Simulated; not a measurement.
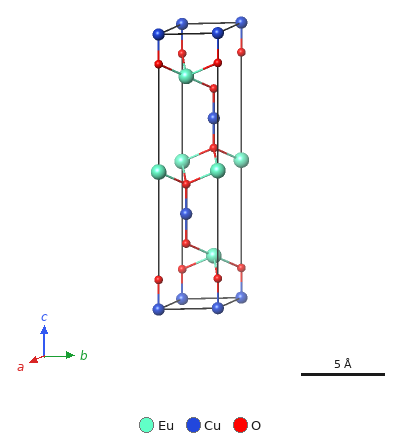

The structure as given in the input (ball-and-stick view of the cell 3 times as large as that of the calculation, set on its symmetry axes, seen slightly off an axis). An atom can appear more than once, as a periodic image. Near neighbours in the periodic cell (some may lie outside the picture): Eu has 6 O at 2.32 Å; Cu has 2 O at 1.84 Å; O has 1 Cu at 1.84 Å and 3 Eu at 2.32 Å.

Single-point calculation, with input and output: EuCuO₂ (part 1 of 2)

EuCuO₂ (4 atoms in the cell), computed with DFT, LDA, plane waves, PAW, Ueff = 5 eV on Eu f, spin-polarised.

The structure derives from an entry of the Crystallography Open Database. Figures and captions count atoms from 1; the log counts them from 0 in places.

## What the program printed
```
basis.fft_grid_basis auto: the FFT boxes are laid along the combinations [[1, 0, -1], [0, 1, -1], [0, 0, 1]] of the cell's own vectors, 3.630, 3.630 and 6.064 Å long. The dense box has 36×36×60 points. Along the cell's own vectors, as sized, it would have 60×60×60, 2.78 times as many. Of the 12 symmetry operations that the crystal satisfies within crystal.symmetry.tolerance (time reversal apart; of a slab, those that keep its plane) the dense box along the cell's own vectors carries 12, and the one as laid loses 8 of those. basis.fft_grid_basis: typed keeps the cell's own vectors: state it where this run's energies or levels are differenced outside the engine with another run's, or held beside a run that keeps those vectors.
Eu: projections on atomic orbitals take those of the free atom [Kr 4d10] 4f7 5s2 5p6 5d0 6s2, of charge +0.00 (hamiltonian.pseudopotentials.projection_atoms); the dataset's partial waves leave at most 1.0e-3 of an orbital's norm unspanned inside its sphere
Cu: projections on atomic orbitals take those of the free atom [Ne] 3s2 3p6 3d10 4s1, of charge +0.00 (hamiltonian.pseudopotentials.projection_atoms); the dataset's partial waves leave at most 2.0e-6 of an orbital's norm unspanned inside its sphere
O: projections on atomic orbitals take those of the free atom [He] 2s2 2p4, of charge +0.00 (hamiltonian.pseudopotentials.projection_atoms); the dataset's partial waves leave at most 1.9e-8 of an orbital's norm unspanned inside its sphere
Engine: dft, aarch64-unknown-linux-gnu
Pseudopotentials: kind: paw
Pseudopotential: Eu, paw, valence charge 17, recommended cutoff 420 eV (normal), Eu.paw
Pseudopotential: Cu, paw, valence charge 19, recommended cutoff 420 eV (normal), Cu.paw
Pseudopotential: O, paw, valence charge 6, recommended cutoff 420 eV (normal), O.paw
Functional definition: SPW92
  exchange = slater_x
  correlation = pw_c
Crystal: 4 atoms, lattice volume = 64.932 Å³
Basis set: ecut = 800 eV, 3357 PW (Γ), FFT grids on a1−a3, a2−a3, a3
Bands: 36, of which v1, the nominal top of the filled ones, is band 24 counted from 1 (23 counted from 0)
Symmetry: 12 space group operations
Space group: R-3m (ITA 166), of the structure as read, at distance tolerance 4.0e-5 Å
Magnetic group: BNS 166.97 (UNI 1327), of the structure as read, at distance tolerance 4.0e-5 Å
k-points: 85 of 729
Non-local potential: Eu, projectors of the file, l = 0: 3, l = 1: 2, l = 2: 2, l = 3: 3
Non-local potential: Cu, projectors of the file, l = 0: 3, l = 1: 2, l = 2: 3, l = 3: 1
Non-local potential: O, projectors of the file, l = 0: 2, l = 1: 2, l = 2: 1
PAW form: soft (Blöchl's): semilocal exchange-correlation on the pseudo side does not see the compensation charge
PAW frozen core: Eu, regenerated for the run's functional, and the local potential with it (the file was generated under x = pbe(κ = 0.804, μ = 0.2195149727645171), c = pbe(β = 0.06672455060314922))
PAW frozen core: Cu, regenerated for the run's functional, and the local potential with it (the file was generated under x = pbe(κ = 0.804, μ = 0.2195149727645171), c = pbe(β = 0.06672455060314922))
PAW frozen core: O, regenerated for the run's functional, and the local potential with it (the file was generated under x = pbe(κ = 0.804, μ = 0.2195149727645171), c = pbe(β = 0.06672455060314922))
PAW one-centre angular grid: Eu, 590 points (default); XC on 64 Gauss nodes
PAW one-centre angular grid: Cu, 590 points (default); XC on 64 Gauss nodes
PAW one-centre angular grid: O, 110 points (default); XC on 64 Gauss nodes
Initial density: superposition of atomic densities (chi_scale 0.1, normalization cell, long waves kept (reshape's long-wave potential 0.77 eV rms))
Initial wavefunctions: pseudopotential atomic-orbital guess
Functional: x = slater, c = lda
SCF iter   1: F=—  HF=-16235.598263 eV  |F-HF|=—  |Δ(HF+E_count)|=         —  Δρ=6.88e-2 (↑6.88e-2 ↓6.67e-2)  dr2=9.91e0  dr2_m=6.62e-1  M=6.000 μB ∫|m|=6.606 μB  β_m=0.30  ethr=3.10e-3  ⟨swp⟩=5.5  Hψ=23593  notcnv=0  defer=18
preconditioner: auto → Resta (q_TF=auto, 2.594 Å⁻¹)  ε∞=5.0  [insulator: Δε(μ)=0.937 eV  Ē_g=14.175 eV  σ=0.030 eV  W_gap=0.78  n_scr=22 (ndim 8)  ℏωp=28.4 eV  f_vac=0.010  D(μ)=1.27/eV (n_scr^D=2)  ε∞_Penn≈5.0]
spin=Collinear: Resta preconditioning applied to the charge; magnetization (m = ρ↑ − ρ↓) channel mixes plain (no charge-response kernel on spin).
SCF iter   2: F=—  HF=-16233.658489 eV  |F-HF|=—  |Δ(HF+E_count)|=    1.94e0  Δρ=2.95e-2 (↑2.86e-2 ↓2.95e-2)  dr2=1.47e0  dr2_m=2.76e-1  M=6.000 μB ∫|m|=6.812 μB  β_m=0.35  ethr=3.10e-3  ⟨swp⟩=3.0  Hψ=15095  notcnv=0
preconditioner: auto → Kerker (q_TF=auto, 2.594 Å⁻¹)  [metal: Δε(μ)=0.008 eV  Ē_g=13.779 eV  σ=0.030 eV  W_gap=0.07  n_scr=22 (ndim 8)  ℏωp=28.4 eV  f_vac=0.018  D(μ)=2.32/eV (n_scr^D=22)]
spin=Collinear: Kerker preconditioning applied to the charge; magnetization (m = ρ↑ − ρ↓) channel mixes plain (no charge-response kernel on spin).
SCF iter   3: F=—  HF=-16233.387742 eV  |F-HF|=—  |Δ(HF+E_count)|=   2.71e-1  Δρ=1.90e-2 (↑1.86e-2 ↓1.90e-2)  dr2=7.64e-1  dr2_m=1.04e-1  M=6.000 μB ∫|m|=6.941 μB  β_m=0.44  ethr=3.05e-3  ⟨swp⟩=2.0  Hψ=11051  notcnv=0
SCF iter   4: F=—  HF=-16233.382548 eV  |F-HF|=—  |Δ(HF+E_count)|=   5.19e-3  Δρ=2.85e-2 (↑2.85e-2 ↓1.05e-2)  dr2=4.87e-1  dr2_m=6.75e-2  M=6.000 μB ∫|m|=7.206 μB  β_m=0.72  ethr=1.59e-3  ⟨swp⟩=2.6  Hψ=10945  notcnv=0
SCF iter   5: F=—  HF=-16233.477926 eV  |F-HF|=—  |Δ(HF+E_count)|=   9.54e-2  Δρ=1.75e-2 (↑1.75e-2 ↓8.31e-3)  dr2=3.49e-1  dr2_m=2.06e-2  M=6.000 μB ∫|m|=7.307 μB  β_m=0.62  ethr=1.01e-3  ⟨swp⟩=2.6  Hψ=11484  notcnv=0
SCF iter   6: F=—  HF=-16233.481526 eV  |F-HF|=—  |Δ(HF+E_count)|=   3.60e-3  Δρ=1.98e-2 (↑1.98e-2 ↓6.90e-3)  dr2=3.68e-1  dr2_m=2.75e-2  M=6.000 μB ∫|m|=7.318 μB  β_m=0.81  ethr=7.27e-4  ⟨swp⟩=3.0  Hψ=11882  notcnv=0
SCF iter   7: F=—  HF=-16233.421733 eV  |F-HF|=—  |Δ(HF+E_count)|=   5.98e-2  Δρ=5.65e-3 (↑5.65e-3 ↓2.87e-3)  dr2=4.05e-2  dr2_m=1.57e-3  M=6.000 μB ∫|m|=7.365 μB  β_m=0.90  ethr=7.27e-4  ⟨swp⟩=2.1  Hψ=8495  notcnv=0
SCF iter   8: F=—  HF=-16233.460755 eV  |F-HF|=—  |Δ(HF+E_count)|=   3.90e-2  Δρ=6.10e-3 (↑6.10e-3 ↓2.03e-3)  dr2=2.05e-2  dr2_m=5.26e-3  M=6.000 μB ∫|m|=7.318 μB  β_m=0.65  ethr=8.45e-5  ⟨swp⟩=3.1  Hψ=13095  notcnv=0
SCF iter   9: F=—  HF=-16233.468946 eV  |F-HF|=—  |Δ(HF+E_count)|=   8.19e-3  Δρ=4.84e-3 (↑4.84e-3 ↓8.14e-4)  dr2=1.27e-2  dr2_m=3.82e-3  M=6.000 μB ∫|m|=7.297 μB  β_m=0.82  ethr=4.27e-5  ⟨swp⟩=2.2  Hψ=9381  notcnv=0
SCF iter  10: F=—  HF=-16233.487818 eV  |F-HF|=—  |Δ(HF+E_count)|=   1.89e-2  Δρ=3.69e-3 (↑3.69e-3 ↓3.72e-4)  dr2=1.03e-2  dr2_m=1.98e-3  M=6.000 μB ∫|m|=7.264 μB  β_m=0.91  ethr=2.64e-5  ⟨swp⟩=2.6  Hψ=11949  notcnv=0
SCF iter  11: F=—  HF=-16233.498960 eV  |F-HF|=—  |Δ(HF+E_count)|=   1.11e-2  Δρ=9.97e-4 (↑9.97e-4 ↓2.18e-4)  dr2=1.11e-3  dr2_m=1.54e-4  M=6.000 μB ∫|m|=7.244 μB  β_m=0.96  ethr=2.15e-5  ⟨swp⟩=3.0  Hψ=12717  notcnv=0
SCF iter  12: F=—  HF=-16233.510165 eV  |F-HF|=—  |Δ(HF+E_count)|=   1.12e-2  Δρ=2.97e-3 (↑2.97e-3 ↓6.41e-4)  dr2=6.86e-3  dr2_m=1.06e-3  M=6.000 μB ∫|m|=7.217 μB  β_m=0.65  ethr=2.32e-6  ⟨swp⟩=2.3  Hψ=9774  notcnv=0  recentre
SCF iter  13: F=—  HF=-16233.512298 eV  |F-HF|=—  |Δ(HF+E_count)|=   2.13e-3  Δρ=1.12e-3 (↑1.12e-3 ↓1.15e-4)  dr2=7.89e-4  dr2_m=2.14e-4  M=6.000 μB ∫|m|=7.213 μB  β_m=0.82  ethr=2.32e-6  ⟨swp⟩=2.1  Hψ=11575  notcnv=0
SCF iter  14: F=—  HF=-16233.514800 eV  |F-HF|=—  |Δ(HF+E_count)|=   2.50e-3  Δρ=6.34e-4 (↑6.34e-4 ↓5.99e-5)  dr2=2.99e-4  dr2_m=5.58e-5  M=6.000 μB ∫|m|=7.205 μB  β_m=0.81  ethr=1.64e-6  ⟨swp⟩=2.5  Hψ=12000  notcnv=0
SCF iter  15: F=—  HF=-16233.350106 eV  |F-HF|=—  |Δ(HF+E_count)|=         —  Δρ=5.94e-2 (↑5.94e-2 ↓8.46e-3)  dr2=1.82e0  dr2_m=6.78e-1  M=6.000 μB ∫|m|=6.212 μB  β_m=0.81  ethr=6.24e-7  ⟨swp⟩=2.0  Hψ=10966  notcnv=0
Mixer restart at iter 15: flushing history
SCF iter  16: F=—  HF=-16234.122292 eV  |F-HF|=—  |Δ(HF+E_count)|=   7.72e-1  Δρ=2.21e-2 (↑1.61e-2 ↓2.21e-2)  dr2=5.62e-1  dr2_m=1.53e-2  M=6.000 μB ∫|m|=6.151 μB  β_m=0.75  ethr=6.24e-7  ⟨swp⟩=5.5  Hψ=27665  notcnv=0
SCF iter  17: F=—  HF=-16234.114310 eV  |F-HF|=—  |Δ(HF+E_count)|=   7.98e-3  Δρ=2.46e-2 (↑2.46e-2 ↓2.11e-2)  dr2=1.10e0  dr2_m=3.38e-3  M=6.000 μB ∫|m|=6.106 μB  β_m=0.62  ethr=6.24e-7  ⟨swp⟩=4.1  Hψ=22100  notcnv=0
SCF iter  18: F=—  HF=-16233.892354 eV  |F-HF|=—  |Δ(HF+E_count)|=   2.22e-1  Δρ=6.26e-3 (↑6.26e-3 ↓5.08e-3)  dr2=1.81e-1  dr2_m=1.33e-3  M=6.000 μB ∫|m|=6.100 μB  β_m=0.62  ethr=6.24e-7  ⟨swp⟩=4.0  Hψ=20552  notcnv=0
SCF iter  19: F=—  HF=-16233.863742 eV  |F-HF|=—  |Δ(HF+E_count)|=   2.86e-2  Δρ=2.68e-3 (↑2.68e-3 ↓2.66e-3)  dr2=5.42e-2  dr2_m=9.09e-4  M=6.000 μB ∫|m|=6.107 μB  β_m=0.79  ethr=6.24e-7  ⟨swp⟩=3.4  Hψ=19342  notcnv=0
SCF iter  20: F=—  HF=-16233.864802 eV  |F-HF|=—  |Δ(HF+E_count)|=   1.06e-3  Δρ=1.83e-3 (↑1.83e-3 ↓1.76e-3)  dr2=1.36e-2  dr2_m=3.78e-4  M=6.000 μB ∫|m|=6.128 μB  β_m=0.80  ethr=6.24e-7  ⟨swp⟩=3.3  Hψ=15783  notcnv=0
SCF iter  21: F=—  HF=-16233.871692 eV  |F-HF|=—  |Δ(HF+E_count)|=   6.89e-3  Δρ=1.10e-3 (↑1.10e-3 ↓7.15e-4)  dr2=3.56e-3  dr2_m=9.56e-5  M=6.000 μB ∫|m|=6.154 μB  β_m=0.74  ethr=6.24e-7  ⟨swp⟩=2.6  Hψ=13212  notcnv=0
SCF iter  22: F=—  HF=-16233.878224 eV  |F-HF|=—  |Δ(HF+E_count)|=   6.53e-3  Δρ=1.06e-3 (↑1.06e-3 ↓5.16e-4)  dr2=6.99e-4  dr2_m=2.96e-4  M=6.000 μB ∫|m|=6.181 μB  β_m=0.87  ethr=6.24e-7  ⟨swp⟩=2.2  Hψ=11685  notcnv=0
SCF iter  23: F=—  HF=-16233.879144 eV  |F-HF|=—  |Δ(HF+E_count)|=   9.20e-4  Δρ=1.51e-3 (↑1.51e-3 ↓1.15e-4)  dr2=1.55e-3  dr2_m=3.82e-4  M=6.000 μB ∫|m|=6.185 μB  β_m=0.73  ethr=6.24e-7  ⟨swp⟩=2.5  Hψ=12231  notcnv=0
Initial density: handed on by an earlier stage of this run
```

Run time: the run behind this (4 atoms in its input) took 2.3 min of wall time on 2 threads of Arm Neoverse V2, with a peak memory of 1.1 GiB. The command was `dft run input.yaml --threads 2 --pin off --max-ram 6144MiB --backend cpu --events-out ev --progress --plain --runs-dir out`. The host was shared, and the program was a development build.
